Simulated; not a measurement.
# ZnS with a Zn vacancy: spectral function in the small cell's zone, part 3 of 4

Wanted: the spectral function A(k,E) of ZnS with a Zn vacancy along the parent's path.

DFT, PBE, plane-wave PAW, default files, scalar-relativistic.

So far. Step 2 (The host crystal): At this level the gap is 2.25 eV on the path.

### 4. Unfolding onto the small cell

The supercell folds the bands of 4 small cells together. Projecting each state on the small cell's wave vectors undoes that and gives the initial-state part of what angle-resolved photoemission maps, without matrix elements.

input.yaml reads:

```yaml
crystal:
  lattice:
    - [-3.811, 0.0, 6.234]
    - [-3.811, 0.0, -6.234]
    - [3.811, -6.6008456276, 0.0]
  atoms:
    - { symbol: Zn, position: [0.4231265731, 0.9097233375, 0.3328499106] }
    - { symbol: Zn, position: [0.4156591156, 0.9059414413, 0.830809561] }
    - { symbol: Zn, position: [0.9213317905, 0.4207539515, 0.342085742] }
    - { symbol: Zn, position: [0.9248681197, 0.4151504455, 0.830809561] }
    - { symbol: Zn, position: [0.3358298077, 0.3349235615, 0.1633055169] }
    - { symbol: Zn, position: [0.3368258092, 0.3330668611, 0.6698926703] }
    - { symbol: Zn, position: [0.8283819555, 0.8274757092, 0.1633055169] }
    - { symbol: S, position: [0.6101314185, 0.7268219788, 0.3369533973], spin: 0.3 }
    - { symbol: S, position: [0.6081874335, 0.7260546912, 0.8301364142], spin: 0.3 }
    - { symbol: S, position: [0.1064814431, 0.2263549457, 0.3328363887] }
    - { symbol: S, position: [0.104081723, 0.2219489807, 0.8301364142], spin: 0.3 }
    - { symbol: S, position: [0.5237260779, 0.1437024013, 0.1664453961] }
    - { symbol: S, position: [0.5242894884, 0.1428693002, 0.6671587886] }
    - { symbol: S, position: [0.0227429948, 0.6427193181, 0.1664453961] }
    - { symbol: S, position: [0.0210029165, 0.6491597434, 0.6701626599], spin: 0.3 }
magnetization:
  spin_polarized: true
kpoints:
  mp_grid: { grid: [4, 4, 4] }
scf:
  occupations: { method: fermi_dirac, width: 0.02 }
  n_extra_bands: 17
hamiltonian:
  xc: pbe
  pseudopotentials: { kind: paw }
output:
  forces: true
  stress: true
  dos:
    projected: true
    de: 0.05
    e_range: [-30, 12]
    method: { smearing: { sigma: 0.1, scheme: gaussian } }
  eigenstates:
    kpoints:
      - [0.0, 0.0, 0.0]
      - [-0.05, -0.05, 0.0]
      - [-0.1, -0.1, 0.0]
      - [-0.15, -0.15, 0.0]
      - [-0.2, -0.2, 0.0]
      - [-0.25, -0.25, 0.0]
      # [... 36 more points ...]
      - [0.13888917, 0.13888917, 0.444445]
      - [0.166667, 0.166667, 0.333334]
    e_range: [-7.0, 6.0]
    unfold: { supercell_matrix: [[-1, 0, 1], [-1, 0, -1], [0, -2, 0]] }
```

Started as:

```bash
dft run input.yaml --threads 4 --pin off --max-ram 12288MiB --backend cpu --events-out ev --progress --plain --runs-dir out
```

Numbers of over 12 decimals in the logs are rounded to 6 here.

What it wrote:

```text
[...]
Crystal: 15 atoms, lattice volume = 313.643 Å³
Basis set: ecut = 420 eV, 6127 PW (Γ), exchange–correlation on 100×100×108 points (8 copies of the dense FFT grid, shifted against one another)
Bands: 83, of which v1, the nominal top of the filled ones, is band 66 counted from 1 (65 counted from 0)
Symmetry: 2 space group operations
[...]
k-points: 24 of 64 (time reversal used)
[...]
Starting moments: Σ|m| = 1.2 μB on 4 of 15 sites
[...]
SCF iter   2: F=—  HF=-30459.019332 eV  |F-HF|=—  |Δ(HF+E_count)|=   4.24e-1  Δρ=1.19e-2 (↑1.19e-2 ↓1.19e-2)  dr2=1.35e0  dr2_m=1.15e-2  M=0.974 μB ∫|m|=1.015 μB  β_m=0.30  ethr=2.32e-3  ⟨swp⟩=2.0  Hψ=4567  notcnv=0  defer=22
spin-set hold released at iteration 2 (site moments show no strong build): the magnetisation degrees of freedom join the quasi-Newton model from the next iteration; the mixer history was kept
SCF iter   3: F=—  HF=-30458.768790 eV  |F-HF|=—  |Δ(HF+E_count)|=   2.51e-1  Δρ=4.61e-3 (↑4.26e-3 ↓4.61e-3)  dr2=2.53e-1  dr2_m=6.08e-3  M=0.910 μB ∫|m|=0.957 μB  β_m=0.30  ethr=1.03e-3  ⟨swp⟩=2.8  Hψ=6840  notcnv=0  defer=424
[...]
SCF iter  20: F=-30458.782044 eV  HF=-30458.782044 eV  |F-HF|=3.09e-10  |Δ(HF+E_count)|=   1.78e-9  Δρ=2.85e-7 (↑2.26e-7 ↓2.85e-7)  dr2=4.40e-10  dr2_m=7.56e-11  M=0.999 μB ∫|m|=1.051 μB  ethr=1.16e-12  ⟨swp⟩=3.0  Hψ=9713  notcnv=0
SCF 1 converged in 20 iterations: F = -30458.782044 eV  dr2 = 4.40e-10
[...]
NSCF: frozen V_eff on 44 k-points
SCF converged after 20 iterations
Magnetization: 0.9993 μB (66.4996 up, 65.5004 down)
Absolute magnetization: 1.0529 μB (∫|ρ↑−ρ↓|, with the PAW one-centre terms)
[...]
Per-site moments (μB) at R_I (Å): [(0.00411752, 0.951289), (0.008992, 0.955152), (0.00276465, 0.952671), (0.008992, 0.955152), (0.0094252, 0.956326), (0.00882843, 0.957189), (0.0094252, 0.956326), (0.143815, 0.951289), (0.159636, 0.957189), (0.011513, 0.971260), (0.159636, 0.957189), (0.00670824, 0.969649), (0.013806, 0.971194), (0.00670824, 0.969649), (0.109396, 0.952671)]
Free energy (F): -30458.782044 eV
[...]
Internal energy: -30458.773223 eV  (E = F + TS)
E sigma→0 (E₀):  -30458.777634 eV
Entropy (-TS):   -0.008821 eV (-0.588 meV/atom)
Fermi energy:    4.785399 eV
[...]
--- Forces (eV/Å), atoms counted from 1 ---
  atom   1  Zn    -0.00000000     0.00230377    -0.03901182
  atom   2  Zn     0.01137593    -0.00218063     0.01056095
  atom   3  Zn    -0.00000000    -0.00546995     0.02249985
  atom   4  Zn    -0.01137593    -0.00218063     0.01056095
  atom   5  Zn     0.01138408     0.00947208     0.00908732
  atom   6  Zn    -0.00000000     0.00369904     0.01231246
  atom   7  Zn    -0.01138408     0.00947208     0.00908732
  atom   8  S      0.00000000    -0.00117686     0.01362403
  atom   9  S     -0.01128183    -0.01373431    -0.00353328
  atom  10  S      0.00000000     0.00081818    -0.01497716
  atom  11  S      0.01128183    -0.01373431    -0.00353328
  atom  12  S      0.00477548    -0.01032568    -0.00428009
  atom  13  S      0.00000000     0.01228338    -0.01359299
  atom  14  S     -0.00477548    -0.01032568    -0.00428009
  atom  15  S     -0.00000000     0.02107918    -0.00452506
  max |Σ_I F_I| component: 9.11e-7 eV/Å
--- Stress (GPa, compression-positive) ---
       -0.038598      -0.000000       0.000000
       -0.000000      -0.022557       0.024747
        0.000000       0.024747       0.349988
  P = ⅓ Tr σ = 0.0963 GPa (0.963 kbar)
--- Band table (eV; the first three rows and the last of 48) ---
  k-point 0 ↑: bands = [... 62 lower, 4.3428, 4.3694, 5.0310, 5.0641, 5.0710, 7.4885, 8.3021, 8.6295, ... 13 higher]
  k-point 1 ↑: bands = [... 62 lower, 4.1627, 4.3974, 4.4082, 4.9207, 4.9675, 8.2011, 8.8533, 9.0875, ... 13 higher]
  k-point 2 ↑: bands = [... 62 lower, 4.0007, 4.4511, 4.5655, 4.6668, 4.7873, 8.9682, 9.1441, 9.1928, ... 13 higher]
  k-point 23 ↓: bands = [... 62 lower, 3.9910, 4.0167, 4.0438, 4.4064, 4.7903, 9.3936, 9.4604, 9.5208, ... 13 higher]
```

Run time: 60 s. Hardware: 4 threads of Intel Xeon 6975P-C (Granite Rapids), shared host; peak memory 1.7 GiB.

This step gave:

* magnetization: 0.9993 μB
* pressure: 0.09628 GPa
* zero of energy: Fermi level
* DOS at the Fermi level: 6.845 states/eV/cell

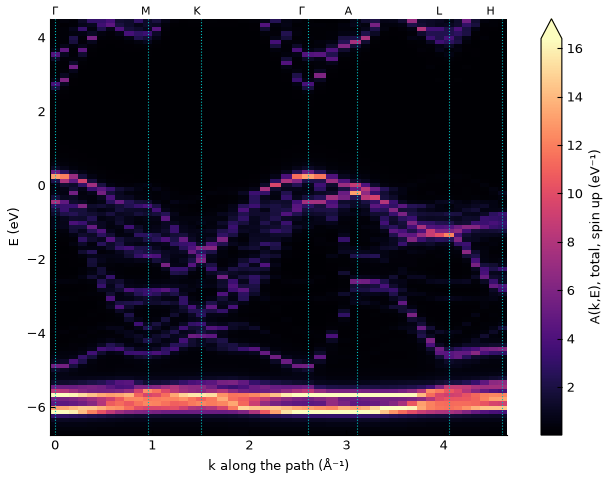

A(k,E), total, spin up over k along the path and E. Zero: Fermi level.

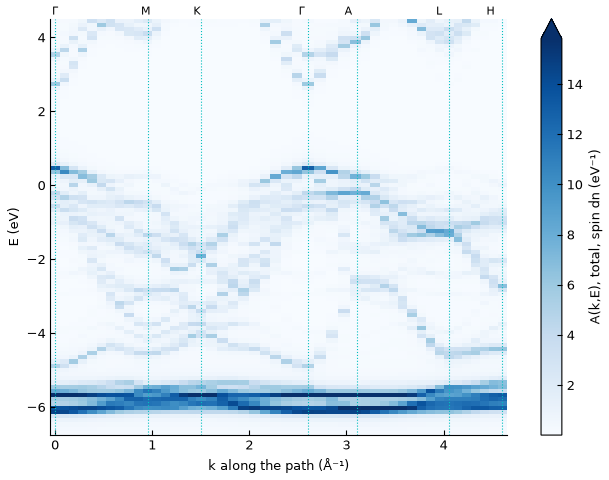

A(k,E), total, spin dn over k along the path and E. Zero: Fermi level.

Peaks of A(k,E) at the labelled points: for each region the eleven nearest the zero at most, each over 6 % of that point's highest, less those above the energy where the solved bands run out; weight and spread sum the levels within three half widths or 0.3 eV, so near peaks share levels. Peaks of the spectral function, the first 40 of 60 rows:

| point | weight on | E (eV) | A (1/eV) | weight near the peak | rms spread of levels (eV) |
| --- | --- | --- | --- | --- | --- |
| Γ | total | -6.1 | 38.12 | 9.07 | 0.071 |
| Γ | total | -5.66 | 32.85 | 9.02 | 0.103 |
| Γ | total | -4.88 | 10.33 | 1.822 | 0.046 |
| Γ | total | -0.56 | 6.413 | 3.27 | 0.144 |
| Γ | total | -0.44 | 8.804 | 3.606 | 0.138 |
| Γ | total | -0.26 | 8.282 | 2.889 | 0.109 |
| Γ | total | 0.28 | 18.31 | 5.592 | 0.088 |
| Γ | total | 0.46 | 14.42 | 5.592 | 0.088 |
| Γ | total | 2.72 | 10.4 | 1.868 | 0.019 |
| Γ | total | 3.52 | 9.214 | 1.549 | 0.012 |
| M | total | -4.16 | 4.313 | 0.691 | 0.018 |
| M | total | -3.8 | 5.683 | 0.978 | 0.019 |
| M | total | -3.12 | 3.034 | 2.011 | 0.1 |
| M | total | -2.88 | 7.009 | 2.398 | 0.11 |
| M | total | -1.88 | 6.746 | 2.286 | 0.099 |
| M | total | -1.76 | 5.853 | 2.286 | 0.099 |
| M | total | -1.62 | 3.679 | 3.633 | 0.218 |
| M | total | -1.38 | 7.423 | 1.861 | 0.108 |
| M | total | -0.82 | 2.086 | 1.126 | 0.156 |
| M | total | -0.5 | 7.206 | 1.94 | 0.071 |
| M | total | 4.08 | 7.45 | 1.762 | 0.074 |
| K | total | -5.92 | 24.2 | 13.82 | 0.145 |
| K | total | -5.72 | 35.9 | 14.46 | 0.154 |
| K | total | -5.48 | 15.79 | 10.79 | 0.132 |
| K | total | -5.36 | 10.03 | 4.862 | 0.109 |
| K | total | -4.04 | 11.93 | 2.809 | 0.144 |
| K | total | -3.76 | 7.395 | 3.973 | 0.223 |
| K | total | -3.44 | 8.965 | 2.628 | 0.167 |
| K | total | -3.22 | 3.056 | 1.989 | 0.097 |
| K | total | -1.96 | 13.87 | 4.474 | 0.112 |
| K | total | -1.7 | 8.33 | 4.744 | 0.138 |
| A | total | -6.08 | 53.52 | 10.87 | 0.069 |
| A | total | -5.66 | 36.57 | 7.59 | 0.088 |
| A | total | -2.8 | 3.726 | 2.645 | 0.141 |
| A | total | -2.6 | 8.781 | 2.371 | 0.095 |
| A | total | -0.42 | 3.607 | 4.553 | 0.11 |
| A | total | -0.2 | 22.16 | 5.878 | 0.1 |
| A | total | -0.02 | 13.14 | 6.415 | 0.151 |
| A | total | 0.26 | 9.28 | 3.234 | 0.142 |
| A | total | 3.9 | 14.4 | 3.067 | 0.042 |

The DOS has structure finer than the step of the table below, so its rows give means over 1 eV, whole bins alone (the curve runs from -14.5 to 6.67 eV). Peaks (eV: height): total -11.6: 20.1, -6.0: 122, -5.7: 100, -0.9: 17.1; Zn 3d -6.0: 109, -5.6: 98.0; S 3p -6.0: 11.6, -4.4: 7.39, -0.9: 15.1, 4.9: 2.68; S 3s -11.6: 18.1; Zn 4s -4.4: 3.26, 4.3: 4.19, 4.9: 4.72, 6.2: 1.81.

* holds the states left over by the projection beside any projected weight of its own. Table of DOS by E, zero at the Fermi level; means over each step; values in states/eV/cell:

| E (eV) | total | Zn 3d | S 3p | S 3s | Zn 4s | Zn 4p* |
| --- | --- | --- | --- | --- | --- | --- |
| -14 | 0 | 0 | 0 | 0 | 0 | 0 |
| -13 | 0.860 | 0.00594 | 0.00550 | 0.601 | 0.245 | 0 |
| -12 | 12.8 | 0.465 | 0.0928 | 11.0 | 1.23 | 0.0312 |
| -11 | 2.36 | 0.115 | 0.0162 | 2.14 | 0.0778 | 0.0101 |
| -10 | 0 | 0 | 0 | 0 | 0 | 0 |
| -9 | 0 | 0 | 0 | 0 | 0 | 0 |
| -8 | 0 | 0 | 0 | 0 | 0 | 0 |
| -7 | 0 | 0 | 0 | 0 | 0 | 0 |
| -6 | 63.4 | 58.8 | 3.81 | 0.140 | 0.555 | 0.0914 |
| -5 | 8.11 | 6.42 | 1.000 | 0.226 | 0.433 | 0.0273 |
| -4 | 8.31 | 1.22 | 4.75 | 0.391 | 1.84 | 0.106 |
| -3 | 6.36 | 0.637 | 4.77 | 0.302 | 0.481 | 0.172 |
| -2 | 10.2 | 0.748 | 8.69 | 0.165 | 0.263 | 0.360 |
| -1 | 15.3 | 1.08 | 13.6 | 0.0715 | 0.110 | 0.517 |
| 0 | 6.26 | 0.372 | 5.73 | 0.0241 | 0.0228 | 0.118 |
| 1 | 0.0299 | 0.00183 | 0.0277 | 4.7e-5 | 2.7e-5 | 2.8e-4 |
| 2 | 4.1e-4 | 0 | 2.0e-5 | 1.3e-4 | 2.5e-4 | 0 |
| 3 | 0.164 | 4.0e-4 | 0.0245 | 0.0365 | 0.0906 | 0.0120 |
| 4 | 4.88 | 0.0137 | 0.868 | 0.371 | 1.95 | 1.67 |
| 5 | 9.02 | 0.0238 | 1.77 | 0.330 | 3.14 | 3.75 |
| 6 | 9.63 | 0.0206 | 0.990 | 0.0881 | 1.37 | 7.16 |

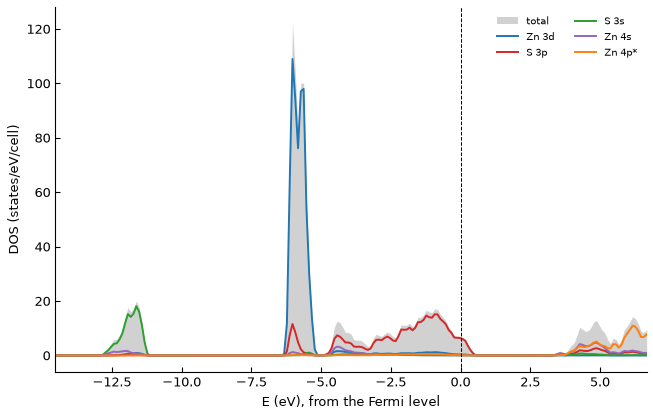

DOS against E.

Sums over each group's atoms; a table of it gives point samples, which can step over narrow peaks. Table of DOS of the group by E, zero at the Fermi level; values in states/eV:

| E (eV) | Zn: Zn 3d | S: S 3p | S: S 3s | Zn: Zn 4s |
| --- | --- | --- | --- | --- |
| -14 | 0 | 0 | 0 | 0 |
| -12 | 0.469 | 0.0983 | 11.7 | 1.50 |
| -10 | 0 | 0 | 0 | 0 |
| -8 | 0 | 0 | 0 | 0 |
| -6 | 85.7 | 8.47 | 0.0440 | 1.02 |
| -4 | 1.23 | 4.44 | 0.437 | 1.63 |
| -2 | 0.812 | 9.64 | 0.159 | 0.279 |
| 0 | 0.370 | 6.19 | 0.0206 | 0.0172 |
| 2 | 0 | 0 | 0 | 0 |
| 4 | 0.0125 | 0.683 | 0.270 | 1.55 |
| 6 | 0.0245 | 1.20 | 0.0994 | 1.64 |

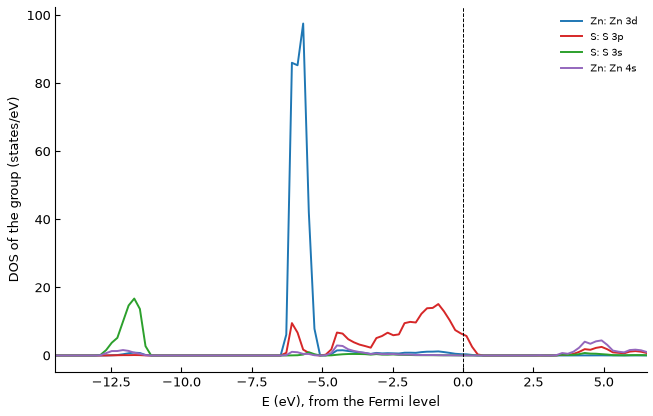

DOS of the group against E.

This run's widths, added to any smearing of the DOS itself: Gaussian 0.15 eV, Lorentzian 0.1 eV plus 0.05 an eV of depth. Intensity against binding energy, zero at the Fermi level; values in % of the maximum within 13 eV:

| binding energy (eV) | 21.2 eV | 100 eV | 1486.7 eV | 9251.7 eV |
| --- | --- | --- | --- | --- |
| 0 | 16.2 | 1.65 | 2.07 | 2.75 |
| 2 | 38.7 | 4.27 | 5.54 | 9.90 |
| 4 | 21.3 | 5.26 | 7.01 | 21.5 |
| 6 | 93.4 | 89.9 | 90.0 | 54.0 |
| 8 | 1.63 | 1.50 | 1.65 | 2.22 |
| 10 | 0.476 | 0.559 | 1.18 | 5.82 |
| 12 | - | 2.74 | 12.7 | 89.9 |
| 14 | - | 0.221 | 0.688 | 4.32 |

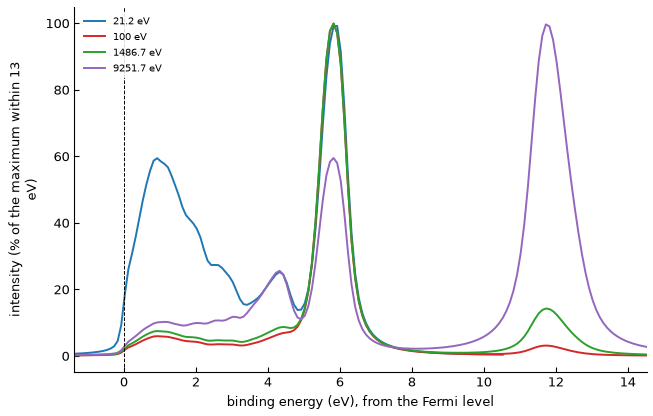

Intensity, plotted against binding energy.

Maxima picked by a test of local sharpness, so broad peaks and shoulders can be missing; peaks within 0.45 eV of a curve's cut are left out. Valence peaks, by row:

| photon energy (eV) | binding energy (eV) | height (% of the maximum within 13 eV) | main shell | its share (%) |
| --- | --- | --- | --- | --- |
| 21.2 | 5.9 | 100 | Zn 3d | 81.67 |
| 21.2 | 4.35 | 25.3 | S 3p | 82.28 |
| 21.2 | 0.9 | 59.58 | S 3p | 96.68 |
| 100 | 5.8 | 100 | Zn 3d | 98.88 |
| 1487 | 11.75 | 14.3 | S 3s | 90.85 |
| 1487 | 5.8 | 100 | Zn 3d | 97.89 |
| 1487 | 0.9 | 7.515 | S 3p | 68.95 |
| 9252 | 11.75 | 100 | S 3s | 93.36 |
| 9252 | 5.8 | 59.53 | Zn 3d | 84.08 |
| 9252 | 4.3 | 25.65 | Zn 4s | 66.97 |
| 9252 | 3.05 | 11.86 | Zn 4s | 39.72 |
| 9252 | 1.15 | 10.29 | S 3p | 63.58 |

(Continued in part 4 of 4.)

[Logs are printed without paths, hosts, clocks, repeated set-up lines and the standing remarks that a program may print on its own settings, such as how far it seeks lower states.]

[Hosts, paths, dates, database ids (printed as entryN), source tags and the programs' standing remarks are cut or masked in the printed files.]

[Maps of the electrostatic potential energy from the program leave out the sawtooth potential of an applied field or a dipole correction, so their vacuum need not be flat; work functions include it.]
